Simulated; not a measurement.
# O₂⁻ on a Cl site in CaClF: computed EPR spectrum

Density-functional theory (PBE) gave the hyperfine couplings of this centre in CaClF (spin 1/2), and a spin Hamiltonian with them the powder spectrum at 9.7 GHz, with a chosen line width of 1 mT. Nothing here is fitted to an experiment.

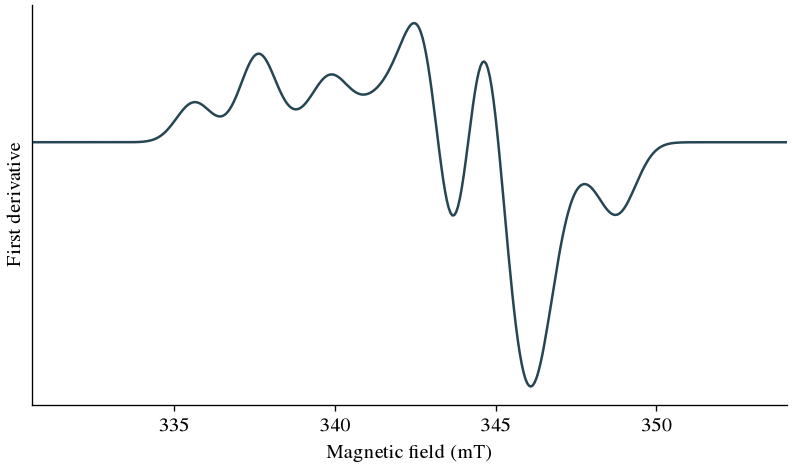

| nucleus | number | abundance (%) | A_iso (MHz) | principal values (MHz) |
| --- | --- | --- | --- | --- |
| ¹⁷O | 1 | 0.04 | −22.5 | −186.9, 58.8, 60.6 |
| ¹⁷O | 1 | 0.04 | −22.5 | −186.9, 58.7, 60.6 |
| ¹⁹F | 1 | 100 | 54.0 | 35.3, 35.5, 91.0 |
| ¹⁹F | 1 | 100 | 53.9 | 35.3, 35.5, 91.0 |
| ¹⁹F | 1 | 100 | −2.1 | −5.1, −0.9, −0.2 |
| ¹⁹F | 1 | 100 | −2.0 | −5.1, −0.8, −0.2 |

The strongest coupling in the table to an abundant isotope is that of the ¹⁹F nucleus: 35 to 91 MHz depending on the direction of the field, up to 3.22 mT. By itself it splits the signal into 2 lines. Only the six kinds of nuclei with the strongest couplings are listed. Because g depends on direction (from 2.003 to 2.052), the signal would spread from 337.7 to 346.0 mT even without any nuclei. The g shifts come from orbital moments inside spheres around the atoms. The cell has 25 atoms, which puts neighbouring centres 7.8 Å apart. That is far more crowded than in a dilute crystal. Atoms that lie as near to a neighbouring centre as to this one are left out.

Measured cost of this study's runs, whether or not they are used above (Ca8Cl7O2F8, 25 atoms), on shared hosts:

| program | run | level | k-mesh | cutoff | hardware | wall time |
| --- | --- | --- | --- | --- | --- | --- |
| unnamed code | relaxation of atoms | PBE, spin-polarised | 2×2×2 | 420 eV | 4 threads of Intel Xeon Platinum 8488C (Sapphire Rapids) | 59 s |
| unnamed code | SCF | PBE, spin-polarised | 2×2×2 | 420 eV | 4 threads of Intel Xeon Platinum 8488C (Sapphire Rapids) | 14 s |
